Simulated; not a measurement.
# Preparing Al2GaN3 (Cm) as a host crystal, part 3 of 3

Aim: the runs on the perfect crystal Al2GaN3 (Cm) that a defect calculation needs first.

Plane-wave PAW DFT, LDA; relaxation of the host's cell and atoms; PAW set soft_1 (the session's first sound run).

So far. Step 3 (Dielectric tensors of the host): The principal values of the electronic dielectric tensor are 4.82, 4.83 and 5.02. The principal values of the static dielectric tensor are 8.52, 8.53 and 9.75.

### 6. Defect free supercell relaxed from its symmetric sites

This cell, the one that will hold the defects, is built from the relaxed host. Its coarser k-points can move the atoms a little, so it is relaxed from the symmetric sites, as the reference for the test of stability.

This step: plane-wave PAW DFT, LDA; relaxation of the defect-free supercell from its symmetric sites; PAW set soft_1.

The input, pristine.symmetric/input.yaml:

```yaml
crystal:
  lattice:
    - [0.0, -6.2182831411, 0.0]
    - [-5.6950151648, 1.5545707853, -0.0003690738]
    - [1.8809690066, 0.0, -7.1142690145]
  atoms:
    - { symbol: Al, position: [0.4721079809, 0.8884319235, 0.3892189206] }
    - { symbol: Al, position: [0.4444512744, 0.7778050979, 0.7767555794] }
    - { symbol: Al, position: [0.1115551252, 0.4462205005, 0.4445413965] }
    - { symbol: Al, position: [0.2770340881, 0.1081363524, 0.1129858919] }
    - { symbol: Ga, position: [0.1385230066, 0.5540920261, 0.0575750589] }
    - { symbol: Ga, position: [0.3048264896, 0.2193059586, 0.7218522879] }
    - { symbol: "N", position: [0.0738671369, 0.2954685476, 0.184895869] }
    - { symbol: "N", position: [0.2408739627, 0.9634958508, 0.8523172247] }
    - { symbol: "N", position: [0.4091654008, 0.6366616031, 0.5150548315] }
    - { symbol: "N", position: [0.3821542735, 0.528617094, 0.9018400522] }
    - { symbol: "N", position: [0.0476689877, 0.1906759508, 0.5650034167] }
    - { symbol: "N", position: [0.2154547736, 0.8618190946, 0.2427604607] }
    - { symbol: Al, position: [0.9721079809, 0.8884319235, 0.3892189206] }
    - { symbol: Al, position: [0.9444512744, 0.7778050979, 0.7767555794] }
    - { symbol: Al, position: [0.6115551252, 0.4462205005, 0.4445413965] }
    - { symbol: Al, position: [0.7770340881, 0.1081363524, 0.1129858919] }
    - { symbol: Ga, position: [0.6385230066, 0.5540920261, 0.0575750589] }
    - { symbol: Ga, position: [0.8048264896, 0.2193059586, 0.7218522879] }
    - { symbol: "N", position: [0.5738671369, 0.2954685476, 0.184895869] }
    - { symbol: "N", position: [0.7408739627, 0.9634958508, 0.8523172247] }
    - { symbol: "N", position: [0.9091654008, 0.6366616031, 0.5150548315] }
    - { symbol: "N", position: [0.8821542735, 0.528617094, 0.9018400522] }
    - { symbol: "N", position: [0.5476689877, 0.1906759508, 0.5650034167] }
    - { symbol: "N", position: [0.7154547736, 0.8618190946, 0.2427604607] }
basis:
  ecutwfc: 420
  xc_grid: 2
hamiltonian:
  xc: lda
  pseudopotentials: { kind: paw, paw: { folder: soft_1 }, xc_functional: pbe }
kpoints:
  mp_grid: { grid: [1, 1, 1], shift: [0.25, 0.25, 0.25] }
scf:
  occupations: { method: fermi_dirac, width: 0.01 }
  max_iter: 80
output:
  forces: true
relax:
  f_tol: 0.01
  max_steps: 60
  escape_saddle: false
checkpoint:
  write: "../pristine.symmetric.run"
  compress: false
  write_wavefunctions: false
  write_every: 100000
```

The run is started by

```sh
> dft run input.yaml --threads 8 --pin off --max-ram 15073MiB --backend cpu --events-out ev --progress --plain --runs-dir out
```

Numbers of over 12 decimals in the logs are rounded to 6 here.

Log:

```text
[...]
Crystal: 24 atoms, lattice volume = 251.943 Å³
Basis set: ecut = 420 eV, 4951 PW (Γ), exchange–correlation on 90×80×100 points (8 copies of the dense FFT grid, shifted against one another)
Bands: 92, of which v1, the nominal top of the filled ones, is band 68 counted from 1 (67 counted from 0)
Symmetry: 2 space group operations
[...]
k-points: 1
[...]
SCF iter   1: F=—  HF=-23461.680202 eV  |F-HF|=—  |Δ(HF+E_count)|=         —  Δρ=1.29e-1  dr2=4.36e1  ethr=3.10e-3  ⟨swp⟩=6.0  Hψ=347  notcnv=0  defer=1
[...]
SCF iter   9: F=-23447.132044 eV  HF=-23447.132044 eV  |F-HF|=1.03e-7  |Δ(HF+E_count)|=   3.82e-7  Δρ=1.35e-5  dr2=4.65e-7  ethr=1.84e-9  ⟨swp⟩=4.0  Hψ=267  notcnv=0
SCF 1 converged in 9 iterations: F = -23447.132044 eV  dr2 = 4.65e-7
[...]
relax step   1: F+E_penalty+E_count = -23447.13204425 eV  Δ(F+E_penalty+E_count) = +0.000e0 eV  max|allowed force component| = 6.082e-2 eV/Å  Δτ_max = 0.0000 Å  (9 SCF iters, dr2 threshold 2.50e-6 eV, accepted)
[...]
relax step   2: F+E_penalty+E_count = -23447.13349539 eV  Δ(F+E_penalty+E_count) = -1.451e-3 eV  max|allowed force component| = 3.699e-2 eV/Å  Δτ_max = 0.0041 Å  (5 SCF iters, dr2 threshold 2.31e-7 eV, accepted)
SCF iter   1: F=—  HF=-23447.134239 eV  |F-HF|=—  |Δ(HF+E_count)|=         —  Δρ=5.02e-4  dr2=4.02e-4  ethr=2.19e-6  ⟨swp⟩=3.0  Hψ=194  notcnv=0  defer=17
[...]
SCF iter   5: F=-23447.134081 eV  HF=-23447.134081 eV  |F-HF|=5.03e-9  |Δ(HF+E_count)|=   1.92e-7  Δρ=2.68e-6  dr2=1.37e-8  ethr=7.35e-11  ⟨swp⟩=2.0  Hψ=307  notcnv=0
SCF 3 converged in 5 iterations: F = -23447.134081 eV  dr2 = 1.37e-8
relax step   3: F+E_penalty+E_count = -23447.13408097 eV  Δ(F+E_penalty+E_count) = -5.856e-4 eV  max|allowed force component| = 5.885e-3 eV/Å  Δτ_max = 0.0031 Å  (5 SCF iters, accepted)
SCF converged after 5 iterations
Free energy (F): -23447.134081 eV
[...]
Internal energy: -23447.134081 eV  (E = F + TS)
E sigma→0 (E₀):  -23447.134081 eV
Fermi energy:    10.241898 eV
[...]
--- Forces (eV/Å), atoms counted from 1 ---
  atom   1  Al     0.00422782    -0.00124251    -0.00019971
  atom   2  Al     0.00517331     0.00255704     0.00124003
  atom   3  Al     0.00114995     0.00353621     0.00218777
  atom   4  Al     0.00357285     0.00384717     0.00025137
  atom   5  Ga     0.00588485     0.00459385    -0.00288529
  atom   6  Ga     0.00435841    -0.00214000    -0.00365938
  atom   7  N     -0.00454340    -0.00351999     0.00069646
  atom   8  N     -0.00578236    -0.00255843     0.00322906
  atom   9  N     -0.00428242    -0.00206623    -0.00087756
  atom  10  N     -0.00398461    -0.00309849    -0.00081634
  atom  11  N     -0.00043205     0.00160126     0.00186968
  atom  12  N     -0.00533987    -0.00152975    -0.00099403
  atom  13  Al     0.00422782    -0.00124251    -0.00019971
  atom  14  Al     0.00517331     0.00255704     0.00124003
  atom  15  Al     0.00114995     0.00353621     0.00218777
  atom  16  Al     0.00357285     0.00384717     0.00025137
  atom  17  Ga     0.00588485     0.00459385    -0.00288529
  atom  18  Ga     0.00435841    -0.00214000    -0.00365938
  atom  19  N     -0.00454340    -0.00351999     0.00069646
  atom  20  N     -0.00578236    -0.00255843     0.00322906
  atom  21  N     -0.00428242    -0.00206623    -0.00087756
  atom  22  N     -0.00398461    -0.00309849    -0.00081634
  atom  23  N     -0.00043205     0.00160126     0.00186968
  atom  24  N     -0.00533987    -0.00152975    -0.00099403
  max |Σ_I F_I| component: 8.41e-5 eV/Å
--- Relaxed structure (3 steps of the walk, 3 accepted, 0 SCFs on fresh bases) ---
  F+E_penalty+E_count = -23447.13408097 eV   max|allowed force component| = 5.885e-3 eV/Å
  atoms:
    - { symbol: Al, position: [0.471523, 0.887790, 0.388787] }
    - { symbol: Al, position: [0.444642, 0.777914, 0.777194] }
    - { symbol: Al, position: [0.111317, 0.446353, 0.444952] }
    - { symbol: Al, position: [0.277233, 0.108587, 0.113369] }
    - { symbol: Ga, position: [0.139037, 0.553783, 0.057216] }
    - { symbol: Ga, position: [0.304097, 0.218624, 0.721454] }
    - { symbol: N, position: [0.074702, 0.296376, 0.185331] }
    - { symbol: N, position: [0.241430, 0.963999, 0.852811] }
    - { symbol: N, position: [0.409389, 0.637139, 0.515516] }
    - { symbol: N, position: [0.382953, 0.528136, 0.901425] }
    - { symbol: N, position: [0.046780, 0.190295, 0.564607] }
    - { symbol: N, position: [0.214580, 0.861732, 0.242139] }
    - { symbol: Al, position: [0.971523, 0.887790, 0.388787] }
    - { symbol: Al, position: [0.944642, 0.777914, 0.777194] }
    - { symbol: Al, position: [0.611317, 0.446353, 0.444952] }
    - { symbol: Al, position: [0.777233, 0.108587, 0.113369] }
    - { symbol: Ga, position: [0.639037, 0.553783, 0.057216] }
    - { symbol: Ga, position: [0.804097, 0.218624, 0.721454] }
    - { symbol: N, position: [0.574702, 0.296376, 0.185331] }
    - { symbol: N, position: [0.741430, 0.963999, 0.852811] }
    - { symbol: N, position: [0.909389, 0.637139, 0.515516] }
    - { symbol: N, position: [0.882953, 0.528136, 0.901425] }
    - { symbol: N, position: [0.546780, 0.190295, 0.564607] }
    - { symbol: N, position: [0.714580, 0.861732, 0.242139] }
```

It took 1.4 s on 8 threads of Arm Neoverse V2, shared host; peak memory 0.4 GiB.

Relaxation path:

| step | energy less that of the first step (eV) | largest force component (eV/Å) |
| --- | --- | --- |
| 1 | 0.0000 | 0.0608 |
| 2 | -0.0015 | 0.0370 |
| 3 | -0.0020 | 0.0059 |

The run keeps the 2 symmetry operations that it works with, so distortions that break them were not tested.

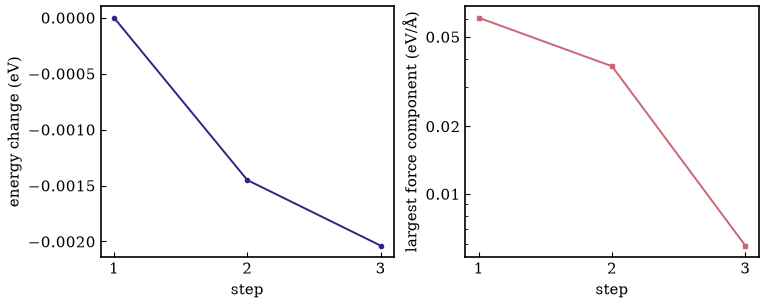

Energy and largest force along the relaxation.

Final coordinates:

```xyz
24
Lattice="0.0000 -6.2183 0.0000 -5.6950 1.5546 -0.0004 1.8810 0.0000 -7.1143" Properties=species:S:1:pos:R:3 pbc="T T T"
Al   -4.3247   -1.5519   -2.7663
Al   -2.9684   -1.5556   -5.5295
Al   -1.7050    0.0017   -3.1657
Al   -0.4052   -1.5551   -0.8066
Ga   -3.0462   -0.0037   -0.4073
Ga    0.1120   -1.5511   -5.1327
N    -1.3393   -0.0038   -1.3186
N    -3.8859   -0.0027   -6.0675
N    -2.6588   -1.5552   -3.6678
N    -1.3122   -1.5603   -6.4132
N    -0.0217    0.0049   -4.0168
N    -4.4521    0.0053   -1.7230
Al   -4.3247   -4.6611   -2.7663
Al   -2.9684   -4.6647   -5.5295
Al   -1.7050   -3.1075   -3.1657
Al   -0.4052   -4.6642   -0.8066
Ga   -3.0462   -3.1128   -0.4073
Ga    0.1120   -4.6602   -5.1327
N    -1.3393   -3.1129   -1.3186
N    -3.8859   -3.1118   -6.0675
N    -2.6588   -4.6644   -3.6678
N    -1.3122   -4.6694   -6.4132
N    -0.0217   -3.1042   -4.0168
N    -4.4521   -3.1038   -1.7230
```

First to last step the energy falls by 0.002 eV; the largest move, 0.007 Å, is that of N24 and 1 other atom alike.

### 7. Defect free supercell relaxed from displaced atoms

This step: plane-wave PAW DFT, LDA; relaxation of the defect-free supercell from random displacements, a test of the host's stability; PAW set soft_1.

pristine.rattled/input.yaml, as its differences from pristine.symmetric/input.yaml of step 6:

```diff
@@ -45,6 +45,6 @@
   f_tol: 0.01
-  max_steps: 60
-  escape_saddle: false
+  max_steps: 120
+  random_displacement: { amplitude: 0.08, seed: 115 }
 checkpoint:
-  write: "../pristine.symmetric.run"
+  write: "../pristine.rattled.run"
   compress: false
```

Log:

```text
[...]
Crystal: 24 atoms, lattice volume = 251.943 Å³
Basis set: ecut = 420 eV, 4951 PW (Γ), exchange–correlation on 90×80×100 points (8 copies of the dense FFT grid, shifted against one another)
Bands: 92, of which v1, the nominal top of the filled ones, is band 68 counted from 1 (67 counted from 0)
Symmetry: 1 space group operations
k-points: 1
[...]
SCF iter   1: F=—  HF=-23460.540427 eV  |F-HF|=—  |Δ(HF+E_count)|=         —  Δρ=1.30e-1  dr2=4.45e1  ethr=3.10e-3  ⟨swp⟩=6.0  Hψ=368  notcnv=0  defer=1
[...]
SCF iter   9: F=-23445.696096 eV  HF=-23445.696096 eV  |F-HF|=1.22e-7  |Δ(HF+E_count)|=   1.02e-6  Δρ=5.49e-6  dr2=1.30e-7  ethr=1.84e-9  ⟨swp⟩=3.0  Hψ=232  notcnv=0
SCF 1 converged in 9 iterations: F = -23445.696096 eV  dr2 = 1.30e-7
[...]
relax step   1: F+E_penalty+E_count = -23445.69609602 eV  Δ(F+E_penalty+E_count) = +0.000e0 eV  max|allowed force component| = 3.708e0 eV/Å  Δτ_max = 0.0000 Å  (9 SCF iters, dr2 threshold 2.50e-6 eV, accepted)
[...]
relax step   2: F+E_penalty+E_count = -23446.67063965 eV  Δ(F+E_penalty+E_count) = -9.745e-1 eV  max|allowed force component| = 2.021e0 eV/Å  Δτ_max = 0.0661 Å  (6 SCF iters, dr2 threshold 1.00e-4 eV, accepted)
relax step   3: F+E_penalty+E_count = -23447.13039735 eV  Δ(F+E_penalty+E_count) = -4.598e-1 eV  max|allowed force component| = 1.609e-1 eV/Å  Δτ_max = 0.0589 Å  (5 SCF iters, dr2 threshold 1.00e-4 eV, accepted)
relax step   4: F+E_penalty+E_count = -23447.13342739 eV  Δ(F+E_penalty+E_count) = -3.030e-3 eV  max|allowed force component| = 5.988e-2 eV/Å  Δτ_max = 0.0101 Å  (5 SCF iters, dr2 threshold 1.62e-6 eV, accepted)
relax step   5: F+E_penalty+E_count = -23447.13406720 eV  Δ(F+E_penalty+E_count) = -6.398e-4 eV  max|allowed force component| = 8.309e-3 eV/Å  Δτ_max = 0.0036 Å  (5 SCF iters, dr2 threshold 2.24e-7 eV, accepted)
[...]
SCF iter   2: F=-23447.134067 eV  HF=-23447.134067 eV  |F-HF|=6.62e-9  |Δ(HF+E_count)|=   2.93e-8  Δρ=1.99e-6  dr2=1.15e-8  ethr=5.36e-11  ⟨swp⟩=3.0  Hψ=232  notcnv=0
SCF 6 converged in 2 iterations: F = -23447.134067 eV  dr2 = 1.15e-8
relax step   6: F+E_penalty+E_count = -23447.13406726 eV  Δ(F+E_penalty+E_count) = -5.855e-8 eV  max|allowed force component| = 8.297e-3 eV/Å  Δτ_max = 0.0000 Å  (2 SCF iters, accepted)
SCF converged after 2 iterations
Free energy (F): -23447.134067 eV
[...]
Internal energy: -23447.134067 eV  (E = F + TS)
E sigma→0 (E₀):  -23447.134067 eV
Fermi energy:    10.241518 eV
[...]
--- Forces (eV/Å), atoms counted from 1 ---
  atom   1  Al     0.00065225     0.00176127     0.00076024
  atom   2  Al    -0.00143881     0.00115460    -0.00406634
  atom   3  Al     0.00060181     0.00268013     0.00019448
  atom   4  Al     0.00181978    -0.00246151     0.00224265
  atom   5  Ga     0.00372357     0.00296471    -0.00394634
  atom   6  Ga    -0.00763993     0.00418157    -0.00239183
  atom   7  N     -0.00212353     0.00058698     0.00253484
  atom   8  N      0.00520718     0.00120162     0.00322098
  atom   9  N      0.00393601    -0.00101833     0.00829771
  atom  10  N     -0.00020238    -0.00171951     0.00039989
  atom  11  N      0.00063802    -0.00242828    -0.00349534
  atom  12  N     -0.00373074    -0.00066975    -0.00517336
  atom  13  Al     0.00010569    -0.00047013     0.00358834
  atom  14  Al    -0.00123869    -0.00310642    -0.00652082
  atom  15  Al     0.00424104     0.00025389     0.00001609
  atom  16  Al     0.00226625    -0.00125245    -0.00047093
  atom  17  Ga     0.00039673     0.00442594    -0.00823949
  atom  18  Ga    -0.00529225    -0.00056038    -0.00247197
  atom  19  N     -0.00126773     0.00069385     0.00215015
  atom  20  N      0.00247413     0.00117925     0.00356507
  atom  21  N      0.00317658    -0.00007439     0.00825831
  atom  22  N     -0.00223168    -0.00274395     0.00168994
  atom  23  N     -0.00007176    -0.00268975     0.00127911
  atom  24  N     -0.00398876    -0.00188819    -0.00140341
  max |Σ_I F_I| component: 1.80e-5 eV/Å
--- Relaxed structure (6 steps of the walk, 6 accepted, 0 SCFs on fresh bases) ---
  F+E_penalty+E_count = -23447.13406726 eV   max|allowed force component| = 8.297e-3 eV/Å
  atoms:
    - { symbol: Al, position: [0.475164, 0.888946, 0.386459] }
    - { symbol: Al, position: [0.448227, 0.779029, 0.774929] }
    - { symbol: Al, position: [0.114935, 0.447577, 0.442686] }
    - { symbol: Al, position: [0.280783, 0.109763, 0.111123] }
    - { symbol: Ga, position: [0.142622, 0.554877, 0.054874] }
    - { symbol: Ga, position: [0.307706, 0.219616, 0.719123] }
    - { symbol: N, position: [0.078325, 0.297594, 0.183087] }
    - { symbol: N, position: [0.245068, 0.965224, 0.850555] }
    - { symbol: N, position: [0.413032, 0.638464, 0.513312] }
    - { symbol: N, position: [0.386550, 0.529235, 0.899087] }
    - { symbol: N, position: [0.050371, 0.191446, 0.562244] }
    - { symbol: N, position: [0.218193, 0.862846, 0.239788] }
    - { symbol: Al, position: [0.975147, 0.888917, 0.386479] }
    - { symbol: Al, position: [0.948201, 0.779016, 0.774906] }
    - { symbol: Al, position: [0.614916, 0.447628, 0.442679] }
    - { symbol: Al, position: [0.780798, 0.109747, 0.111109] }
    - { symbol: Ga, position: [0.642614, 0.554822, 0.054838] }
    - { symbol: Ga, position: [0.807685, 0.219642, 0.719113] }
    - { symbol: N, position: [0.578326, 0.297584, 0.183082] }
    - { symbol: N, position: [0.745071, 0.965212, 0.850549] }
    - { symbol: N, position: [0.913040, 0.638424, 0.513307] }
    - { symbol: N, position: [0.886552, 0.529225, 0.899094] }
    - { symbol: N, position: [0.550369, 0.191478, 0.562262] }
    - { symbol: N, position: [0.718190, 0.862824, 0.239798] }
```

The job ended after 2.7 s (8 threads; peak memory 0.4 GiB; 16 s of CPU time).

Step by step:

| step | energy less that of the first step (eV) | largest force component (eV/Å) |
| --- | --- | --- |
| 1 | 0.0000 | 3.7085 |
| 2 | -0.9745 | 2.0205 |
| 3 | -1.4343 | 0.1609 |
| 4 | -1.4373 | 0.0599 |
| 5 | -1.4380 | 0.0083 |
| 6 | -1.4380 | 0.0083 |

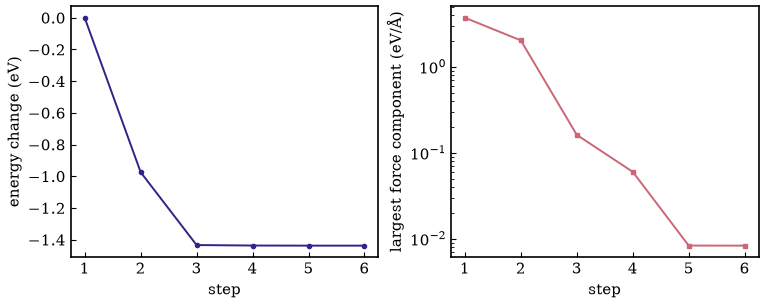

Energy and largest force along the relaxation.

The relaxed structure:

```xyz
24
Lattice="0.0000 -6.2183 0.0000 -5.6950 1.5546 -0.0004 1.8810 0.0000 -7.1143" Properties=species:S:1:pos:R:3 pbc="T T T"
Al   -4.3356   -1.5728   -2.7497
Al   -2.9790   -1.5761   -5.5133
Al   -1.7163   -0.0189   -3.1496
Al   -0.4161   -1.5754   -0.7906
Ga   -3.0568   -0.0243   -0.3906
Ga    0.1019   -1.5720   -5.1161
N    -1.3504   -0.0244   -1.3026
N    -3.8971   -0.0234   -6.0514
N    -2.6705   -1.5758   -3.6521
N    -1.3228   -1.5809   -6.3965
N    -0.0327   -0.0156   -4.0000
N    -4.4629   -0.0154   -1.7062
Al   -4.3354   -4.6819   -2.7498
Al   -2.9789   -4.6851   -5.5132
Al   -1.7166   -3.1279   -3.1495
Al   -0.4160   -4.6846   -0.7905
Ga   -3.0566   -3.1334   -0.3903
Ga    0.1018   -4.6810   -5.1160
N    -1.3504   -3.1336   -1.3026
N    -3.8970   -3.1326   -6.0514
N    -2.6703   -4.6851   -3.6520
N    -1.3228   -4.6901   -6.3966
N    -0.0329   -3.1247   -4.0002
N    -4.4627   -3.1246   -1.7063
```

The relaxation ends 60 meV an atom lower than the displaced start, with a largest force component of 0.0083 eV/Å.

### 8. Results

```yaml
primitive_cell_vectors_lengths: 5.903, 5.903, 7.359 Å
electronic_dielectric_constant: principal values (4.82, 4.83, 5.02)
static_dielectric_constant: principal values (8.52, 8.53, 9.75)
gap_on_the_k_mesh_of_the_response_run_pbesol: 3.46 eV
supercell_relaxed_in_its_symmetry_less_the_displaced_and_relaxed_one: 0.000 eV
energy_an_atom_at_one_point_at_less_that_on_the_dense_mesh: -0.001 eV
```

**Reading.** Step 7: The energy fell by 1.438 eV from the randomly displaced start; against the sites as typed, N12 ends farthest off, by 0.01 Å, once the mean shift is taken out. The displaced cell ends within 0.01 eV of the symmetric one relaxed in its symmetry, so no lower structure shows in this supercell. The k-mesh can miss the band edges, so this gap is an upper bound at this level. All at zero temperature.

[Logs are printed without paths, hosts, clocks, repeated set-up lines and the standing remarks that a program may print on its own settings, such as how far it seeks lower states.]

[Hosts, paths, dates, database ids (printed as entryN), source tags and the programs' standing remarks are cut or masked in the printed files.]

[Runs of the host that timed out are not shown.]

[For some hosts the program warned that the k-mesh of the response run may be too coarse for force constants and the static dielectric constant; such warnings are not always shown.]

[The program warned that the k-mesh of a response run behind this text may be too coarse: force constants, and the static dielectric constant and all else formed from them, are not shown converged.]
